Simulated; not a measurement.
# Geometry relaxation, with input and output: HfS2 (part 1 of 2)

System: HfS2 (slab, 3 atoms in the cell).
Method: DFT PBE+D3(BJ), scalar-relativistic, plane waves, PAW, no spin polarisation.

The structure derives from a Materials Project entry. It belongs to a series of runs on one base structure; here: sheet relaxed with its cell in the plane.

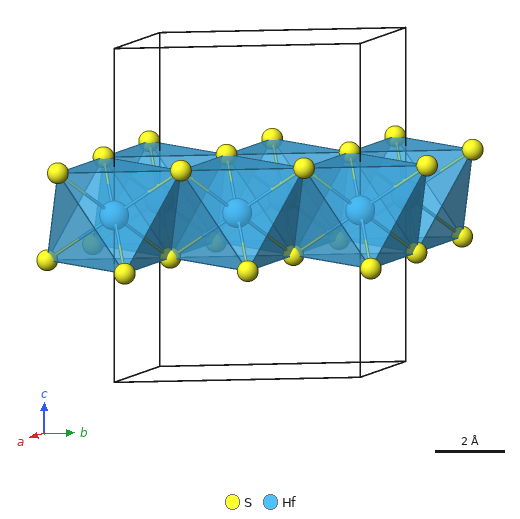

Fig. 1: The structure as given in the input (polyhedral view of the 1 × 2 repeat of the cell, with the vacuum cut short, seen slightly off an axis; polyhedra are completed across the faces of the cell). An atom can appear more than once, as a periodic image.

The input
```yaml
crystal:
  lattice:
    - [3.63966418, 0.0, 0.0]
    - [-1.81983209, 3.15204164, 0.0]
    - [0.0, 0.0, 20.8588061882]
  atoms:
    - { symbol: S, position: [0.66666667, 0.33333334, 0.4314724399] }
    - { symbol: Hf, position: [0.0, 0.0, 0.5] }
    - { symbol: S, position: [0.33333333, 0.66666666, 0.5685275601] }
basis:
  ecutwfc: 420.0
  fft_grid_basis: typed
kpoints:
  mp_grid: { grid: [12, 12, 1] }
hamiltonian:
  xc: pbe
  dispersion: d3bj
  pseudopotentials: { kind: paw }
scf:
  occupations: { method: gaussian, width: 0.05 }
output:
  forces: true
  eigenvalues: true
  stress: true
efield:
  axis: 3
  dipole_correction: true
  ramp_width: 0.04
relax:
  adjacent_minimum: "off"
  f_tol: 0.02
  max_steps: 60
  cell: { fix: [c, alpha, beta], stress_tol: 0.05 }
```

Launched with:
```bash
dft run input.yaml --threads 4 --pin off --max-ram 8847MiB --backend cpu --events-out ev --progress --plain --runs-dir out
```

Output
```
Engine: dft, aarch64-unknown-linux-gnu
Pseudopotentials: kind: paw
Pseudopotential: S, paw, valence charge 6, recommended cutoff 420 eV (normal), S.paw
Pseudopotential: Hf, paw, valence charge 26, recommended cutoff 420 eV (normal), Hf.paw
Functional definition: PBE
  parameter kappa = 0.804
  parameter beta = 0.06672455060314922
  exchange = pbe_x(kappa = kappa, mu = beta*pi^2/3)
  correlation = pbe_c(beta = beta)
Crystal: 3 atoms, lattice volume = 239.300 Å³
Basis set: ecut = 420 eV, 4617 PW (Γ), exchange–correlation on 50×50×288 points (8 copies of the dense FFT grid, shifted against one another)
Bands: 23, of which v1, the nominal top of the filled ones, is band 19 counted from 1 (18 counted from 0)
Symmetry: 6 space group operations
k-points: 19 of 144 (time reversal used)
Non-local potential: S, projectors of the file, l = 0: 2, l = 1: 2, l = 2: 2
Non-local potential: Hf, projectors of the file, l = 0: 3, l = 1: 2, l = 2: 2, l = 3: 3
PAW form: soft (Blöchl's): semilocal exchange-correlation on the pseudo side does not see the compensation charge
PAW one-centre angular grid: S, 110 points (default); XC on 64 Gauss nodes
PAW one-centre angular grid: Hf, 590 points (default); XC on 64 Gauss nodes
Initial density: superposition of atomic densities (neutral atoms: chi_scale 0, normalization atom), corrected by the library's trained network
Initial wavefunctions: pseudopotential atomic-orbital guess
Functional: x = pbe(κ = 0.804, μ = 0.2195149727645171), c = pbe(β = 0.06672455060314922)
SCF iter   1: F=—  HF=-17530.878615 eV  |F-HF|=—  |Δ(HF+E_count)|=         —  Δρ=8.96e-4  dr2=2.26e-3  ethr=1.77e-3  p=0.000 e·Å  D=6.14e-14 V/Å  ΔV_dip=-0.00 eV  dr2_dipole=1.10e-8  V_vac-E_F(+/−)=5.65/5.65 eV  ⟨swp⟩=7.9  Hψ=2319  notcnv=0
efield: sawtooth ramp at fractional position 0.9800 (placed from the atoms, in the widest stretch of the axis that holds none; the zero of the levels goes with the place), width 0.0400; the density the first Hamiltonian is built on has a dipole p = 0.000 e·Å; the dipole correction subtracts the counter field D = 6.14e-14 V/Å, which shifts the + side's vacuum level by -0.00 eV against the − side's; the planar-averaged density in the ramp window peaks in size at 4.6e-6 e/Å³
preconditioner: auto → Resta (q_TF=auto, 2.008 Å⁻¹)  ε∞=2.3  [insulator: Δε(μ)=1.313 eV  Ē_g=11.706 eV  σ=0.050 eV  W_gap=1.00  n_scr=18 (ndim 8)  ℏωp=13.1 eV  f_vac=0.704  D(μ)=0.00/eV (n_scr^D=0)  ε∞_Penn≈2.3  vacuum switching on, ρ_ref=9.9e-3 e/Å³]
SCF iter   2: F=—  HF=-17530.879013 eV  |F-HF|=—  |Δ(HF+E_count)|=   3.97e-4  Δρ=4.57e-4  dr2=3.68e-4  ethr=5.95e-6  p=0.000 e·Å  D=2.91e-5 V/Å  ΔV_dip=-0.00 eV  dr2_dipole=5.32e-8  V_vac-E_F(+/−)=5.69/5.69 eV  ⟨swp⟩=2.6  Hψ=1046  notcnv=0
SCF iter   3: F=—  HF=-17530.879579 eV  |F-HF|=—  |Δ(HF+E_count)|=   5.66e-4  Δρ=1.37e-4  dr2=1.19e-4  ethr=9.70e-7  p=-0.000 e·Å  D=-8.91e-5 V/Å  ΔV_dip=0.00 eV  dr2_dipole=4.07e-7  V_vac-E_F(+/−)=5.71/5.71 eV  ⟨swp⟩=2.1  Hψ=640  notcnv=0
SCF iter   4: F=—  HF=-17530.879660 eV  |F-HF|=—  |Δ(HF+E_count)|=   8.13e-5  Δρ=4.97e-5  dr2=8.98e-6  ethr=3.13e-7  p=0.000 e·Å  D=8.58e-5 V/Å  ΔV_dip=-0.00 eV  dr2_dipole=3.93e-7  V_vac-E_F(+/−)=5.72/5.72 eV  ⟨swp⟩=2.1  Hψ=557  notcnv=0
SCF iter   5: F=—  HF=-17530.879815 eV  |F-HF|=—  |Δ(HF+E_count)|=   1.55e-4  Δρ=2.44e-5  dr2=3.86e-6  ethr=2.36e-8  p=-0.000 e·Å  D=-1.10e-4 V/Å  ΔV_dip=0.00 eV  dr2_dipole=6.47e-7  V_vac-E_F(+/−)=5.72/5.72 eV  ⟨swp⟩=2.4  Hψ=817  notcnv=0
SCF iter   6: F=—  HF=-17530.879815 eV  |F-HF|=—  |Δ(HF+E_count)|=   3.99e-7  Δρ=1.33e-5  dr2=8.29e-7  ethr=1.02e-8  p=0.000 e·Å  D=4.91e-5 V/Å  ΔV_dip=-0.00 eV  dr2_dipole=1.27e-7  V_vac-E_F(+/−)=5.72/5.72 eV  ⟨swp⟩=2.6  Hψ=650  notcnv=0
SCF iter   7: F=—  HF=-17530.879815 eV  |F-HF|=—  |Δ(HF+E_count)|=   2.46e-7  Δρ=5.08e-6  dr2=8.78e-8  ethr=2.63e-10  p=-0.000 e·Å  D=-8.75e-6 V/Å  ΔV_dip=0.00 eV  dr2_dipole=3.98e-9  V_vac-E_F(+/−)=5.73/5.73 eV  ⟨swp⟩=5.4  Hψ=2360  notcnv=0
SCF iter   8: F=-17530.879815 eV  HF=-17530.879815 eV  |F-HF|=4.78e-9  |Δ(HF+E_count)|=   8.77e-8  Δρ=1.44e-6  dr2=7.49e-9  ethr=2.31e-10  p=-0.000 e·Å  D=-1.63e-6 V/Å  ΔV_dip=0.00 eV  dr2_dipole=1.32e-10  V_vac-E_F(+/−)=5.73/5.73 eV  ⟨swp⟩=6.4  Hψ=1848  notcnv=0
SCF 1 converged in 8 iterations: F = -17530.879815 eV  dr2 = 7.49e-9
  greatest PAW one-centre occupation: 0.999 electrons in one spin orbital (limit 2), on the Hf atom at site 1 (counted from 0), in its partial waves of l = 0
relax step   1: F+E_penalty+E_count = -17530.87981508 eV  Δ(F+E_penalty+E_count) = +0.000e0 eV  max|allowed force component| = 1.959e-1 eV/Å  Δτ_max = 0.0000 Å  P = +0.086 GPa  Ω = 239.300 Å³  fix = [c, alpha, beta]  reactions: c +0.373 GPa  (8 SCF iters, dr2 threshold 1.00e-7 eV, accepted)
Crystal: 3 atoms, lattice volume = 234.750 Å³
Basis set: ecut = 420 eV, 4557 PW (Γ), exchange–correlation on 50×50×288 points (8 copies of the dense FFT grid, shifted against one another)
Initial density: handed on by an earlier stage of this run
Initial wavefunctions: those handed on with the density
iter 1 solved again at ethr=3.31e-5 eV; its pass at ethr=3.10e-3 eV (dr2=1.26e-2 eV) is discarded
SCF iter   1: F=—  HF=-17530.880338 eV  |F-HF|=—  |Δ(HF+E_count)|=         —  Δρ=1.48e-3  dr2=1.17e-2  ethr=3.31e-5  p=-0.000 e·Å  D=-1.63e-6 V/Å  ΔV_dip=0.00 eV  dr2_dipole=3.32e-10  V_vac-E_F(+/−)=5.77/5.77 eV  ⟨swp⟩=2.0  Hψ=2816  notcnv=0
efield: sawtooth ramp at fractional position 0.9800 (handed on by an earlier solve), width 0.0400; the density the first Hamiltonian is built on has a dipole p = -0.000 e·Å; the dipole correction subtracts the counter field D = -1.63e-6 V/Å, which shifts the + side's vacuum level by +0.00 eV against the − side's; the planar-averaged density in the ramp window peaks in size at 4.1e-8 e/Å³
preconditioner: auto → Resta (q_TF=auto, 2.014 Å⁻¹)  ε∞=2.3  [insulator: Δε(μ)=1.129 eV  Ē_g=11.688 eV  σ=0.050 eV  W_gap=1.00  n_scr=18 (ndim 8)  ℏωp=13.3 eV  f_vac=0.698  D(μ)=0.00/eV (n_scr^D=0)  ε∞_Penn≈2.3  vacuum switching on, ρ_ref=9.9e-3 e/Å³]
SCF iter   2: F=—  HF=-17530.878150 eV  |F-HF|=—  |Δ(HF+E_count)|=   2.19e-3  Δρ=6.96e-4  dr2=1.87e-3  ethr=3.09e-5  p=0.000 e·Å  D=3.51e-6 V/Å  ΔV_dip=-0.00 eV  dr2_dipole=4.62e-10  V_vac-E_F(+/−)=5.80/5.80 eV  ⟨swp⟩=2.0  Hψ=585  notcnv=0
SCF iter   3: F=—  HF=-17530.877750 eV  |F-HF|=—  |Δ(HF+E_count)|=   4.00e-4  Δρ=3.86e-4  dr2=4.27e-4  ethr=4.93e-6  p=-0.000 e·Å  D=-1.76e-6 V/Å  ΔV_dip=0.00 eV  dr2_dipole=3.09e-10  V_vac-E_F(+/−)=5.77/5.77 eV  ⟨swp⟩=2.0  Hψ=717  notcnv=0
SCF iter   4: F=—  HF=-17530.877697 eV  |F-HF|=—  |Δ(HF+E_count)|=   5.31e-5  Δρ=1.79e-4  dr2=9.83e-5  ethr=1.12e-6  p=0.000 e·Å  D=6.41e-6 V/Å  ΔV_dip=-0.00 eV  dr2_dipole=1.75e-9  V_vac-E_F(+/−)=5.76/5.76 eV  ⟨swp⟩=2.3  Hψ=703  notcnv=0
SCF iter   5: F=—  HF=-17530.877753 eV  |F-HF|=—  |Δ(HF+E_count)|=   5.63e-5  Δρ=5.06e-5  dr2=6.77e-6  ethr=2.59e-7  p=-0.000 e·Å  D=-2.29e-6 V/Å  ΔV_dip=0.00 eV  dr2_dipole=5.00e-10  V_vac-E_F(+/−)=5.75/5.75 eV  ⟨swp⟩=2.2  Hψ=747  notcnv=0
SCF iter   6: F=—  HF=-17530.877754 eV  |F-HF|=—  |Δ(HF+E_count)|=   4.12e-7  Δρ=7.96e-6  dr2=3.01e-7  ethr=7.89e-10  p=0.000 e·Å  D=2.07e-5 V/Å  ΔV_dip=-0.00 eV  dr2_dipole=2.28e-8  V_vac-E_F(+/−)=5.75/5.75 eV  ⟨swp⟩=6.4  Hψ=2664  notcnv=0
SCF iter   7: F=—  HF=-17530.877754 eV  |F-HF|=—  |Δ(HF+E_count)|=   9.42e-8  Δρ=5.42e-6  dr2=4.93e-7  ethr=7.89e-10  p=-0.000 e·Å  D=-4.49e-5 V/Å  ΔV_dip=0.00 eV  dr2_dipole=1.18e-7  V_vac-E_F(+/−)=5.75/5.75 eV  ⟨swp⟩=6.2  Hψ=1947  notcnv=0
SCF iter   8: F=-17530.877754 eV  HF=-17530.877754 eV  |F-HF|=4.98e-10  |Δ(HF+E_count)|=   6.60e-8  Δρ=1.36e-6  dr2=3.44e-9  ethr=7.89e-10  p=0.000 e·Å  D=2.65e-6 V/Å  ΔV_dip=-0.00 eV  dr2_dipole=2.27e-10  V_vac-E_F(+/−)=5.75/5.75 eV  ⟨swp⟩=3.0  Hψ=1658  notcnv=0
SCF 2 converged in 8 iterations: F = -17530.877754 eV  dr2 = 3.44e-9
relax step   2: F+E_penalty+E_count = -17530.87775392 eV  Δ(F+E_penalty+E_count) = +2.061e-3 eV  max|allowed force component| = 2.925e-1 eV/Å  Δτ_max = 0.0561 Å  P = -0.295 GPa  Ω = 234.750 Å³  energy of the carried Pulay correction = +1.868e-4 eV  fix = [c, alpha, beta]  (8 SCF iters, dr2 threshold 3.00e-7 eV, rejected (line search))
Crystal: 3 atoms, lattice volume = 236.767 Å³
Basis set: ecut = 420 eV, 4581 PW (Γ), exchange–correlation on 50×50×288 points (8 copies of the dense FFT grid, shifted against one another)
iter 1 solved again at ethr=8.95e-6 eV; its pass at ethr=3.10e-3 eV (dr2=3.40e-3 eV) is discarded
SCF iter   1: F=—  HF=-17530.886344 eV  |F-HF|=—  |Δ(HF+E_count)|=         —  Δρ=8.22e-4  dr2=4.08e-3  ethr=8.95e-6  p=0.000 e·Å  D=2.65e-6 V/Å  ΔV_dip=-0.00 eV  dr2_dipole=3.44e-10  V_vac-E_F(+/−)=5.73/5.73 eV  ⟨swp⟩=3.0  Hψ=2700  notcnv=0
efield: sawtooth ramp at fractional position 0.9800 (handed on by an earlier solve), width 0.0400; the density the first Hamiltonian is built on has a dipole p = 0.000 e·Å; the dipole correction subtracts the counter field D = 2.65e-6 V/Å, which shifts the + side's vacuum level by -0.00 eV against the − side's; the planar-averaged density in the ramp window peaks in size at 7.0e-8 e/Å³
preconditioner: auto → Resta (q_TF=auto, 2.011 Å⁻¹)  ε∞=2.3  [insulator: Δε(μ)=1.198 eV  Ē_g=11.701 eV  σ=0.050 eV  W_gap=1.00  n_scr=18 (ndim 8)  ℏωp=13.2 eV  f_vac=0.703  D(μ)=0.00/eV (n_scr^D=0)  ε∞_Penn≈2.3  vacuum switching on, ρ_ref=9.9e-3 e/Å³]
SCF iter   2: F=—  HF=-17530.885558 eV  |F-HF|=—  |Δ(HF+E_count)|=   7.86e-4  Δρ=3.76e-4  dr2=5.44e-4  ethr=8.95e-6  p=-0.000 e·Å  D=-2.60e-6 V/Å  ΔV_dip=0.00 eV  dr2_dipole=3.84e-10  V_vac-E_F(+/−)=5.71/5.71 eV  ⟨swp⟩=2.0  Hψ=551  notcnv=0
SCF iter   3: F=—  HF=-17530.885442 eV  |F-HF|=—  |Δ(HF+E_count)|=   1.16e-4  Δρ=2.00e-4  dr2=1.10e-4  ethr=1.43e-6  p=0.000 e·Å  D=2.18e-6 V/Å  ΔV_dip=-0.00 eV  dr2_dipole=2.43e-10  V_vac-E_F(+/−)=5.72/5.72 eV  ⟨swp⟩=2.9  Hψ=722  notcnv=0
SCF iter   4: F=—  HF=-17530.885427 eV  |F-HF|=—  |Δ(HF+E_count)|=   1.53e-5  Δρ=8.21e-5  dr2=1.97e-5  ethr=2.89e-7  p=-0.000 e·Å  D=-5.83e-6 V/Å  ΔV_dip=0.00 eV  dr2_dipole=1.79e-9  V_vac-E_F(+/−)=5.73/5.73 eV  ⟨swp⟩=2.5  Hψ=769  notcnv=0
SCF iter   5: F=—  HF=-17530.885526 eV  |F-HF|=—  |Δ(HF+E_count)|=   9.95e-5  Δρ=2.31e-5  dr2=1.41e-6  ethr=5.19e-8  p=0.000 e·Å  D=3.75e-6 V/Å  ΔV_dip=-0.00 eV  dr2_dipole=7.97e-10  V_vac-E_F(+/−)=5.73/5.73 eV  ⟨swp⟩=2.3  Hψ=798  notcnv=0
SCF iter   6: F=—  HF=-17530.885591 eV  |F-HF|=—  |Δ(HF+E_count)|=   6.48e-5  Δρ=4.24e-6  dr2=9.74e-8  ethr=3.71e-9  p=-0.000 e·Å  D=-1.50e-5 V/Å  ΔV_dip=0.00 eV  dr2_dipole=1.26e-8  V_vac-E_F(+/−)=5.73/5.73 eV  ⟨swp⟩=2.0  Hψ=703  notcnv=0
SCF iter   7: F=—  HF=-17530.885591 eV  |F-HF|=—  |Δ(HF+E_count)|=   4.23e-8  Δρ=3.39e-6  dr2=1.84e-7  ethr=2.56e-10  p=0.000 e·Å  D=2.81e-5 V/Å  ΔV_dip=-0.00 eV  dr2_dipole=4.30e-8  V_vac-E_F(+/−)=5.73/5.73 eV  ⟨swp⟩=3.2  Hψ=898  notcnv=0
SCF iter   8: F=—  HF=-17530.885591 eV  |F-HF|=—  |Δ(HF+E_count)|=   2.37e-8  Δρ=5.66e-7  dr2=5.10e-10  ethr=2.56e-10  p=0.000 e·Å  D=2.54e-7 V/Å  ΔV_dip=-0.00 eV  dr2_dipole=4.65e-12  V_vac-E_F(+/−)=5.73/5.73 eV  ⟨swp⟩=2.1  Hψ=522  notcnv=0
SCF iter   9: F=-17530.885591 eV  HF=-17530.885591 eV  |F-HF|=5.09e-11  |Δ(HF+E_count)|=  8.19e-10  Δρ=1.18e-7  dr2=2.64e-11  ethr=1.00e-12  p=0.000 e·Å  D=8.81e-9 V/Å  ΔV_dip=-0.00 eV  dr2_dipole=7.82e-13  V_vac-E_F(+/−)=5.73/5.73 eV  ⟨swp⟩=6.5  Hψ=3067  notcnv=0
SCF 3 converged in 9 iterations: F = -17530.885591 eV  dr2 = 2.64e-11
relax step   3: F+E_penalty+E_count = -17530.88559125 eV  Δ(F+E_penalty+E_count) = -5.776e-3 eV  max|allowed force component| = 5.972e-3 eV/Å  Δτ_max = 0.0256 Å  P = -0.032 GPa  Ω = 236.767 Å³  energy of the carried Pulay correction = +1.036e-4 eV  fix = [c, alpha, beta]  reactions: c -0.014 GPa  (9 SCF iters, accepted)
Initial wavefunctions: pseudopotential atomic-orbital guess (no wavefunctions were taken with the density)
iter 1 solved again at ethr=2.51e-7 eV; its pass at ethr=3.10e-3 eV (dr2=9.53e-5 eV) is discarded
```

Run time: the run behind this (3 atoms in its input) needed 10 s on 4 threads of Arm Neoverse V2, with a peak memory of 0.55 GiB. The host was shared, and the program was a development build.
